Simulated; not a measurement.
## BaO (Fm-3m): heat capacity C_V against temperature, fitted and tested on a withheld row

The database entry behind the starting cell differs from later determinations by our own check (about 0.7 % short), so it need not match the best structure at ambient conditions.

System: BaO (Fm-3m), 1 Ba and 1 O in the cell. Cell as run: a = 3.842, b = 3.842, c = 3.842 Å, angles 60.0, 60.0, 60.0°, 2 atoms. From the study “BaO (Fm-3m): phonons and vibrational spectra”.

Method: DFT LDA, scalar-relativistic, plane waves, PAW. Settings shared by all rows: cutoff 420 eV, 8×8×8 k-mesh, 4×4×4 q-mesh, fixed occupations. Without the field, the optical modes at Γ form one degenerate level at 86 cm⁻¹. With the macroscopic field of the longitudinal modes the top of the zone-centre spectrum lies at 405 cm⁻¹, against 86 cm⁻¹ without it. Spin-orbit coupling is left out, which can matter for the heavy elements here. These are harmonic frequencies at zero temperature: anharmonic shifts, linewidths and thermal expansion are left out.

Harmonic thermodynamic functions per atom, from the density of states. Interpolated from a 4×4×4 q mesh.

The table, with one value held back:

| temperature (K) | heat capacity C_V (J/mol-atom/K) |
| --- | --- |
| 0 | 0.00 |
| 50 | 8.82 |
| 100 | 16.69 |
| 200 | 21.97 |
| 300 | 23.49 |
| 400 | 24.10 |
| 500 | ? |
| 600 | 24.56 |
| 700 | 24.66 |
| 800 | 24.72 |
| 900 | 24.77 |
| 1000 | 24.80 |

Choose a law, fit it, and give the withheld heat capacity C_V (temperature = 500 K).

**Law.** At high temperature the harmonic heat capacity approaches 3R as C_V = 3R (1 − Θ²/20T² + b/T⁴), a parabola in 1/T², with Θ the second-moment Debye temperature. Only rows above 0.85 × 3R are used. In symbols, C_V = c0 + c1 w + c2 w², w = 10⁴/T², with heat capacity C_V in J/mol-atom/K.

**Fit.** Least squares on 8 rows gives c0 = 24.9398, c1 = -13.969 and c2 = 8.3567.

| temperature (K) | w | computed | fit | computed − fit |
| --- | --- | --- | --- | --- |
| 200 | 0.25 | 21.97 | 21.970 | 0.000 |
| 300 | 0.11111 | 23.49 | 23.491 | -0.001 |
| 400 | 0.0625 | 24.10 | 24.099 | 0.001 |
| 600 | 0.027778 | 24.56 | 24.558 | 0.002 |
| 700 | 0.020408 | 24.66 | 24.658 | 0.002 |
| 800 | 0.015625 | 24.72 | 24.724 | -0.004 |
| 900 | 0.012346 | 24.77 | 24.769 | 0.001 |
| 1000 | 0.01 | 24.80 | 24.801 | -0.001 |

The intercept, 24.94, stands against 3R = 24.94 J/(mol K). From the linear term, Θ = √(−20 × 10⁴ c1 / c0) = 335 K.

**Prediction.** At temperature = 500 K, w = 0.04, so the law predicts 24.394 J/mol-atom/K. The computed value is 24.39 J/mol-atom/K, within one unit of its last digit of the prediction. The row lies between fitted rows, so this is an interpolation. The miss is of the size of the rounding of the printed values.

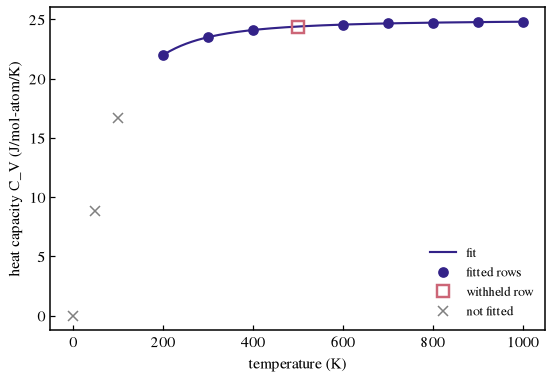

The rows, the fitted law and the withheld row.

The run (DFPT phonons, LDA, BaO, 2 atoms, k-mesh 8×8×8, cutoff 420 eV, q-mesh 4×4×4) took 62 s on 4 threads of Arm Neoverse V1, shared host.

[Hosts, paths, dates, database ids (printed as entryN), source tags and the programs' standing remarks are cut or masked in the printed files.]
